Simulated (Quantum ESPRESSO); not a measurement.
# How the atoms sit in NaNiO₂

NaNiO₂ (space group C2/m, No. 12); a = 5.370 Å, b = 2.831 Å, c = 5.534 Å and β = 110.8°. Cell and atoms were relaxed with PBEsol in Quantum ESPRESSO.

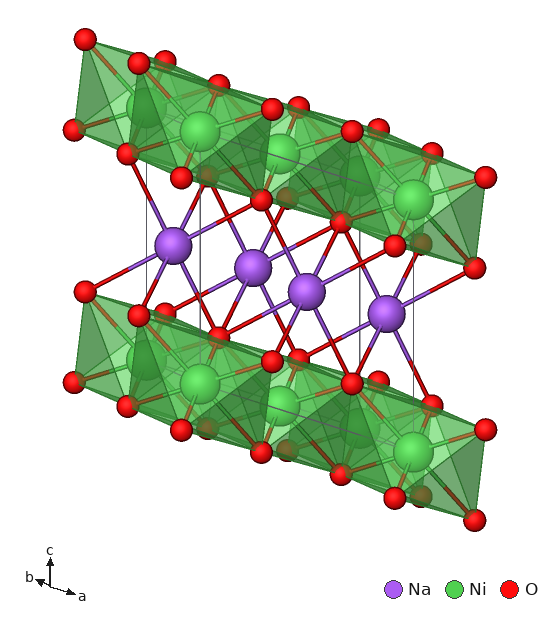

The Ni atoms sit inside the shaded polyhedra. The frame is the conventional cell. Atoms beyond the cell are drawn where they complete the neighbours of those inside.

Each Na has six O neighbours, 2.32–2.36 Å away. Each Ni has six O neighbours, four at 1.89 Å and two at 2.17 Å, at the corners of a distorted octahedron. The NiO₆ octahedra share edges with one another. Each O is bound to three Na and three Ni. Taken together, the bonds run through the whole crystal in three dimensions.

With 2 formula units in a cell of 78.6 Å³ the density is 4.80 g/cm³.

Cost of the run (Quantum ESPRESSO's pw.x, cell relaxation, PBEsol, spin-polarised, NaNiO2, 8 atoms, k-mesh 8×8×4, cutoff 612.3 eV): 13 min of wall time on 8 MPI ranks of Arm Neoverse V1, shared host.

[This study's Quantum ESPRESSO runs used version 7.5.]
